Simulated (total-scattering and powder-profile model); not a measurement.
# CsI: the same powder, randomly packed and textured

CsI (space group Pnma, No. 62); a = 11.016 Å, b = 5.497 Å and c = 7.825 Å (computed by DFT). The lines were simulated for Cu Kα₁ and Kα₂ radiation, once for crystallites that point in all directions alike and once for a sample with a preferred orientation. Lines that stand closer than their width are drawn as one, and each pattern is scaled to its own strongest.

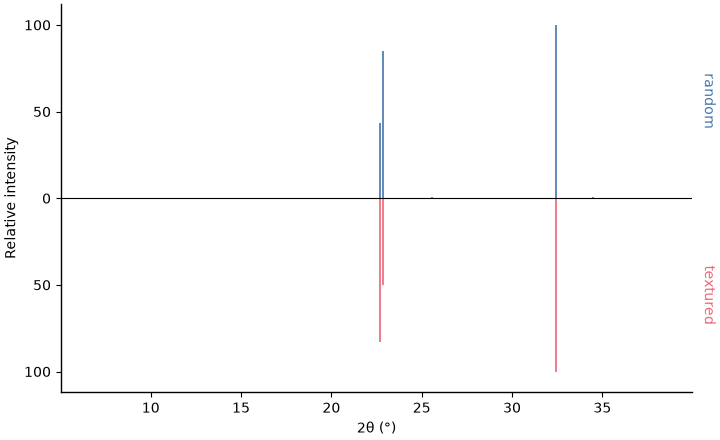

The clearest sign is the peak at 22.7°, (002): 43 % of the strongest in the random powder, 83 % in the textured one. The texture follows the March–Dollase function with parameter 1.5, over 1: crystallites lie mostly with (100) planes standing on the sample's surface, as needles do, and reflections of planes near to (100) lose. Positions don't change, so such a pattern still fits the lattice but not the intensities that the structure alone would give. This is not the usual form of CsI, which has the space group Pm3̄m.
